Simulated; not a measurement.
Geometry relaxation of Ti$_{4}$C (part 1 of 2)

Ti$_{4}$C (slab, 5 atoms in the cell), computed with DFT PBE, scalar-relativistic, plane waves, PAW, no spin polarisation.

The structure derives from an entry of the Crystallography Open Database. The input holds or restrains some coordinates. Forces given for the steps count only the free coordinates. Figures and captions count atoms from 1; the log counts them from 0 in places.

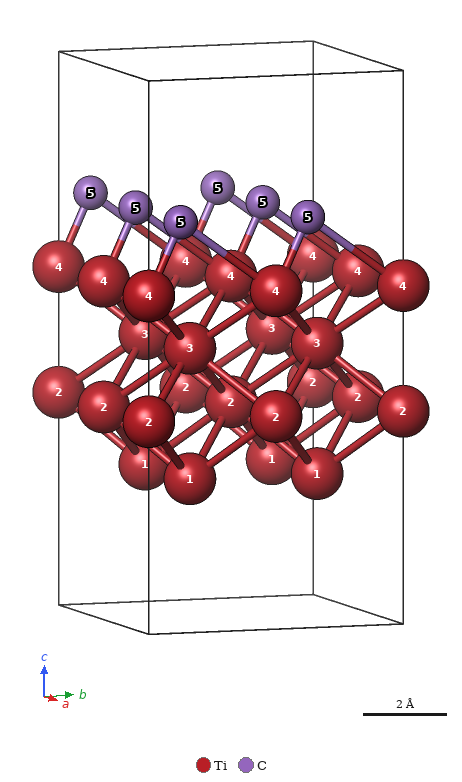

The starting structure (ball-and-stick view of the 2 × 2 repeat of the cell, with the vacuum cut short, seen slightly off an axis; atoms are numbered from 1 in the order of the input). An atom can appear more than once, as a periodic image.

**Summary**

- outcome: converged under the restraints of the input
- electrons treated: 52
- free energy: −10242.8811 eV
- work function, top face: 6.93 eV
- work function, bottom face: 3.27 eV
- Fermi energy: 1.268 eV
- gap on the k-point mesh: none (metallic)
- final volume: 213.87 Å³
- work function (upper face): 6.93 eV
- largest force (length of the vector) at the end, held atoms and coordinates included: 2.265 eV/Å
- hardware: 1 thread of Arm Neoverse V2, 24 GiB of memory available, shared host
- wall time: 55 s
- peak memory: 0.45 GiB

**Input file**
```yaml
crystal:
  lattice:
    - [3.2555055347, 0.0, 0.0]
    - [0.0, 3.2555055347, 0.0]
    - [0.0, 0.0, 20.1798089631]
  atoms:
    - { symbol: Ti, position: [0.5, 0.5, 0.198217932] }
    - { symbol: Ti, position: [0.0, 0.0, 0.2788803788] }
    - { symbol: Ti, position: [0.5, 0.5, 0.3551905195] }
    - { symbol: Ti, position: [0.0, 0.0, 0.4301234456] }
    - { symbol: C, position: [0.0, 0.25, 0.5172488217] }
basis:
  ecutwfc: 420
kpoints:
  mp_grid: { grid: [8, 8, 1] }
hamiltonian:
  xc: pbe
scf:
  occupations: { method: gaussian, width: 0.1 }
output:
  forces: true
  eigenvalues: true
relax:
  adjacent_minimum: "off"
  f_tol: 0.025
  max_steps: 16
  constraints: [{ sites: [0, 1, 2, 3] }, { sites: [4], fix: xy }]
efield:
  axis: 3
  dipole_correction: true
  ramp_width: 0.04
```

Launch command:
```bash
dft run input.yaml --threads 1 --pin off --max-ram 3072MiB --backend cpu --events-out ev --progress --plain --runs-dir out
```

**Output**
```
Engine: dft, aarch64-unknown-linux-gnu
Pseudopotentials: kind: paw
Pseudopotential: Ti, paw, valence charge 12, recommended cutoff 420 eV (normal), Ti.paw
Pseudopotential: C, paw, valence charge 4, recommended cutoff 420 eV (normal), C.paw
Functional definition: PBE
  parameter kappa = 0.804
  parameter beta = 0.06672455060314922
  exchange = pbe_x(kappa = kappa, mu = beta*pi^2/3)
  correlation = pbe_c(beta = beta)
Crystal: 5 atoms, lattice volume = 213.872 Å³
Basis set: ecut = 420 eV, 4227 PW (Γ), exchange–correlation on 48×48×270 points (8 copies of the dense FFT grid, shifted against one another)
Bands: 32, of which v1, the nominal top of the filled ones, is band 26 counted from 1 (25 counted from 0)
Symmetry: 2 space group operations
Space group: Pm (ITA 6), of the structure as read, at distance tolerance 6.0e-5 Å
k-points: 25 of 64 (time reversal used)
Non-local potential: Ti, projectors of the file, l = 0: 3, l = 1: 2, l = 2: 3, l = 3: 1
Non-local potential: C, projectors of the file, l = 0: 2, l = 1: 2, l = 2: 1
PAW form: soft (Blöchl's): semilocal exchange-correlation on the pseudo side does not see the compensation charge
PAW one-centre angular grid: Ti, 590 points (default); XC on 64 Gauss nodes
PAW one-centre angular grid: C, 110 points (default); XC on 64 Gauss nodes
Initial density: superposition of atomic densities (neutral atoms: chi_scale 0, normalization atom), corrected by the library's trained network
Initial wavefunctions: pseudopotential atomic-orbital guess
Functional: x = pbe(κ = 0.804, μ = 0.2195149727645171), c = pbe(β = 0.06672455060314922)
SCF iter   1: F=—  HF=-10242.901693 eV  |F-HF|=—  |Δ(HF+E_count)|=         —  Δρ=2.00e-2  dr2=6.85e0  ethr=1.77e-3  p=-0.246 e·Å  D=-2.08e-1 V/Å  ΔV_dip=4.19 eV  dr2_dipole=1.50e0  V_vac-E_F(+/−)=7.78/3.59 eV  ⟨swp⟩=8.4  Hψ=3900  notcnv=0
efield: sawtooth ramp at fractional position 0.8377 (placed from the atoms, in the widest stretch of the axis that holds none; the zero of the levels goes with the place), width 0.0400; the density the first Hamiltonian is built on has a dipole p = -0.246 e·Å; the dipole correction subtracts the counter field D = -2.08e-1 V/Å, which shifts the + side's vacuum level by +4.19 eV against the − side's; the planar-averaged density in the ramp window peaks in size at 1.5e-4 e/Å³
preconditioner: auto → LDOS  [metal: Δε(μ)=0.022 eV  Ē_g=2.691 eV  σ=0.100 eV  W_gap=0.12  n_scr=40 (ndim 8)  ℏωp=11.4 eV  f_vac=0.523  D(μ)=9.22/eV (n_scr^D=80)  β→1.0]
SCF iter   2: F=—  HF=-10242.758143 eV  |F-HF|=—  |Δ(HF+E_count)|=   1.44e-1  Δρ=6.77e-3  dr2=3.67e-1  ethr=1.77e-3  p=-0.228 e·Å  D=-1.93e-1 V/Å  ΔV_dip=3.90 eV  dr2_dipole=1.55e-1  V_vac-E_F(+/−)=7.13/3.23 eV  ⟨swp⟩=2.0  Hψ=1121  notcnv=0  defer=14
SCF iter   3: F=—  HF=-10242.757470 eV  |F-HF|=—  |Δ(HF+E_count)|=   6.73e-4  Δρ=2.16e-3  dr2=3.69e-2  ethr=7.05e-4  p=-0.217 e·Å  D=-1.84e-1 V/Å  ΔV_dip=3.71 eV  dr2_dipole=3.83e-3  V_vac-E_F(+/−)=6.99/3.28 eV  ⟨swp⟩=2.2  Hψ=1040  notcnv=0  defer=14
SCF iter   4: F=—  HF=-10242.756439 eV  |F-HF|=—  |Δ(HF+E_count)|=   1.03e-3  Δρ=6.20e-4  dr2=2.13e-3  ethr=7.09e-5  p=-0.217 e·Å  D=-1.84e-1 V/Å  ΔV_dip=3.71 eV  dr2_dipole=2.66e-4  V_vac-E_F(+/−)=6.97/3.26 eV  ⟨swp⟩=2.0  Hψ=1017  notcnv=0  defer=14
SCF iter   5: F=—  HF=-10242.756313 eV  |F-HF|=—  |Δ(HF+E_count)|=   1.26e-4  Δρ=1.78e-4  dr2=1.26e-4  ethr=4.10e-6  p=-0.217 e·Å  D=-1.83e-1 V/Å  ΔV_dip=3.70 eV  dr2_dipole=1.60e-6  V_vac-E_F(+/−)=6.95/3.25 eV  ⟨swp⟩=2.0  Hψ=1021  notcnv=0  defer=14
SCF iter   6: F=-10242.756314 eV  HF=-10242.756327 eV  |F-HF|=1.31e-5  |Δ(HF+E_count)|=   1.37e-5  Δρ=5.24e-5  dr2=1.53e-5  ethr=3.00e-8  p=-0.217 e·Å  D=-1.83e-1 V/Å  ΔV_dip=3.70 eV  dr2_dipole=3.34e-6  V_vac-E_F(+/−)=6.95/3.25 eV  ⟨swp⟩=10.6  Hψ=4027  notcnv=0
SCF 1 converged in 6 iterations: F = -10242.756314 eV  dr2 = 1.53e-5
  greatest PAW one-centre occupation: 0.999 electrons in one spin orbital (limit 2), on the Ti atom at site 1 (counted from 0), in its partial waves of l = 0
relax step   1: F+E_penalty+E_count = -10242.75631366 eV  Δ(F+E_penalty+E_count) = +0.000e0 eV  max|allowed force component| = 1.483e0 eV/Å  Δτ_max = 0.0000 Å  (6 SCF iters, dr2 threshold 1.56e-5 eV, accepted)
Initial density: handed on by an earlier stage of this run
Initial wavefunctions: those handed on with the density
iter 1 solved again at ethr=2.24e-3 eV; its pass at ethr=3.10e-3 eV (dr2=1.16e0 eV) is discarded
SCF iter   1: F=—  HF=-10242.864281 eV  |F-HF|=—  |Δ(HF+E_count)|=         —  Δρ=8.04e-3  dr2=1.19e0  ethr=2.24e-3  p=-0.217 e·Å  D=-1.83e-1 V/Å  ΔV_dip=3.70 eV  dr2_dipole=4.51e-1  V_vac-E_F(+/−)=6.99/3.29 eV  ⟨swp⟩=1.0  Hψ=2332  notcnv=0  defer=10
efield: sawtooth ramp at fractional position 0.8377 (handed on by an earlier solve), width 0.0400; the density the first Hamiltonian is built on has a dipole p = -0.217 e·Å; the dipole correction subtracts the counter field D = -1.83e-1 V/Å, which shifts the + side's vacuum level by +3.70 eV against the − side's; the planar-averaged density in the ramp window peaks in size at 4.7e-6 e/Å³
preconditioner: auto → LDOS  [metal: Δε(μ)=0.008 eV  Ē_g=2.737 eV  σ=0.100 eV  W_gap=0.04  n_scr=40 (ndim 8)  ℏωp=11.4 eV  f_vac=0.527  D(μ)=8.69/eV (n_scr^D=68)  β→1.0]
SCF iter   2: F=—  HF=-10242.843802 eV  |F-HF|=—  |Δ(HF+E_count)|=   2.05e-2  Δρ=4.04e-3  dr2=1.16e-1  ethr=2.24e-3  p=-0.222 e·Å  D=-1.88e-1 V/Å  ΔV_dip=3.79 eV  dr2_dipole=2.94e-2  V_vac-E_F(+/−)=7.05/3.26 eV  ⟨swp⟩=1.8  Hψ=815  notcnv=0  defer=10
SCF iter   3: F=—  HF=-10242.839623 eV  |F-HF|=—  |Δ(HF+E_count)|=   4.18e-3  Δρ=1.30e-3  dr2=1.41e-2  ethr=2.24e-4  p=-0.217 e·Å  D=-1.84e-1 V/Å  ΔV_dip=3.71 eV  dr2_dipole=4.10e-3  V_vac-E_F(+/−)=6.97/3.26 eV  ⟨swp⟩=1.6  Hψ=960  notcnv=0  defer=11
SCF iter   4: F=—  HF=-10242.839064 eV  |F-HF|=—  |Δ(HF+E_count)|=   5.59e-4  Δρ=3.35e-4  dr2=9.57e-4  ethr=2.72e-5  p=-0.217 e·Å  D=-1.84e-1 V/Å  ΔV_dip=3.70 eV  dr2_dipole=1.75e-4  V_vac-E_F(+/−)=6.96/3.26 eV  ⟨swp⟩=2.0  Hψ=971  notcnv=0  defer=11
SCF iter   5: F=—  HF=-10242.839051 eV  |F-HF|=—  |Δ(HF+E_count)|=   1.27e-5  Δρ=1.38e-4  dr2=7.41e-5  ethr=1.92e-7  p=-0.217 e·Å  D=-1.83e-1 V/Å  ΔV_dip=3.70 eV  dr2_dipole=3.25e-6  V_vac-E_F(+/−)=6.95/3.26 eV  ⟨swp⟩=9.5  Hψ=3997  notcnv=0
SCF iter   6: F=-10242.839047 eV  HF=-10242.839055 eV  |F-HF|=7.68e-6  |Δ(HF+E_count)|=   3.81e-6  Δρ=3.60e-5  dr2=8.21e-6  ethr=1.42e-7  p=-0.216 e·Å  D=-1.83e-1 V/Å  ΔV_dip=3.69 eV  dr2_dipole=2.10e-6  V_vac-E_F(+/−)=6.95/3.26 eV  ⟨swp⟩=7.0  Hψ=3047  notcnv=0
SCF 2 converged in 6 iterations: F = -10242.839047 eV  dr2 = 8.21e-6
relax step   2: F+E_penalty+E_count = -10242.83904695 eV  Δ(F+E_penalty+E_count) = -8.273e-2 eV  max|allowed force component| = 9.273e-1 eV/Å  Δτ_max = 0.0680 Å  (6 SCF iters, dr2 threshold 1.00e-4 eV, accepted)
SCF iter   1: F=—  HF=-10242.961937 eV  |F-HF|=—  |Δ(HF+E_count)|=         —  Δρ=1.42e-2  dr2=3.58e0  ethr=3.10e-3  p=-0.216 e·Å  D=-1.83e-1 V/Å  ΔV_dip=3.69 eV  dr2_dipole=1.30e0  V_vac-E_F(+/−)=7.02/3.33 eV  ⟨swp⟩=3.1  Hψ=1668  notcnv=0  defer=11
efield: sawtooth ramp at fractional position 0.8377 (handed on by an earlier solve), width 0.0400; the density the first Hamiltonian is built on has a dipole p = -0.216 e·Å; the dipole correction subtracts the counter field D = -1.83e-1 V/Å, which shifts the + side's vacuum level by +3.69 eV against the − side's; the planar-averaged density in the ramp window peaks in size at 4.8e-6 e/Å³
preconditioner: auto → LDOS  [metal: Δε(μ)=0.014 eV  Ē_g=2.781 eV  σ=0.100 eV  W_gap=0.08  n_scr=40 (ndim 8)  ℏωp=11.4 eV  f_vac=0.532  D(μ)=7.61/eV (n_scr^D=60)  β→1.0]
SCF iter   2: F=—  HF=-10242.939593 eV  |F-HF|=—  |Δ(HF+E_count)|=   2.23e-2  Δρ=1.37e-2  dr2=2.77e0  ethr=3.10e-3  p=-0.229 e·Å  D=-1.94e-1 V/Å  ΔV_dip=3.92 eV  dr2_dipole=1.09e0  V_vac-E_F(+/−)=7.14/3.22 eV  ⟨swp⟩=2.0  Hψ=1095  notcnv=0  defer=13
SCF iter   3: F=—  HF=-10242.881563 eV  |F-HF|=—  |Δ(HF+E_count)|=   5.80e-2  Δρ=2.37e-3  dr2=6.96e-2  ethr=3.10e-3  p=-0.221 e·Å  D=-1.87e-1 V/Å  ΔV_dip=3.77 eV  dr2_dipole=2.20e-2  V_vac-E_F(+/−)=7.03/3.26 eV  ⟨swp⟩=1.8  Hψ=815  notcnv=0  defer=13
SCF iter   4: F=—  HF=-10242.879868 eV  |F-HF|=—  |Δ(HF+E_count)|=   1.69e-3  Δρ=7.31e-4  dr2=1.81e-3  ethr=1.34e-4  p=-0.216 e·Å  D=-1.83e-1 V/Å  ΔV_dip=3.70 eV  dr2_dipole=1.79e-5  V_vac-E_F(+/−)=6.96/3.26 eV  ⟨swp⟩=1.9  Hψ=1069  notcnv=0  defer=13
SCF iter   5: F=—  HF=-10242.879613 eV  |F-HF|=—  |Δ(HF+E_count)|=   2.56e-4  Δρ=3.74e-4  dr2=8.10e-4  ethr=3.49e-6  p=-0.215 e·Å  D=-1.82e-1 V/Å  ΔV_dip=3.68 eV  dr2_dipole=2.37e-4  V_vac-E_F(+/−)=6.94/3.27 eV  ⟨swp⟩=2.0  Hψ=1030  notcnv=0  defer=13
SCF iter   6: F=—  HF=-10242.879608 eV  |F-HF|=—  |Δ(HF+E_count)|=   4.47e-6  Δρ=1.12e-4  dr2=6.60e-5  ethr=1.56e-6  p=-0.215 e·Å  D=-1.82e-1 V/Å  ΔV_dip=3.66 eV  dr2_dipole=2.55e-5  V_vac-E_F(+/−)=6.93/3.27 eV  ⟨swp⟩=2.0  Hψ=1010  notcnv=0  defer=13
SCF iter   7: F=-10242.879612 eV  HF=-10242.879614 eV  |F-HF|=2.37e-6  |Δ(HF+E_count)|=   6.10e-6  Δρ=3.96e-5  dr2=4.71e-6  ethr=1.03e-7  p=-0.214 e·Å  D=-1.81e-1 V/Å  ΔV_dip=3.66 eV  dr2_dipole=4.33e-8  V_vac-E_F(+/−)=6.93/3.27 eV  ⟨swp⟩=11.4  Hψ=3595  notcnv=0
SCF 3 converged in 7 iterations: F = -10242.879612 eV  dr2 = 4.71e-6
relax step   3: F+E_penalty+E_count = -10242.87961182 eV  Δ(F+E_penalty+E_count) = -4.056e-2 eV  max|allowed force component| = 1.902e-1 eV/Å  Δτ_max = 0.1016 Å  (7 SCF iters, dr2 threshold 5.37e-5 eV, accepted)
```
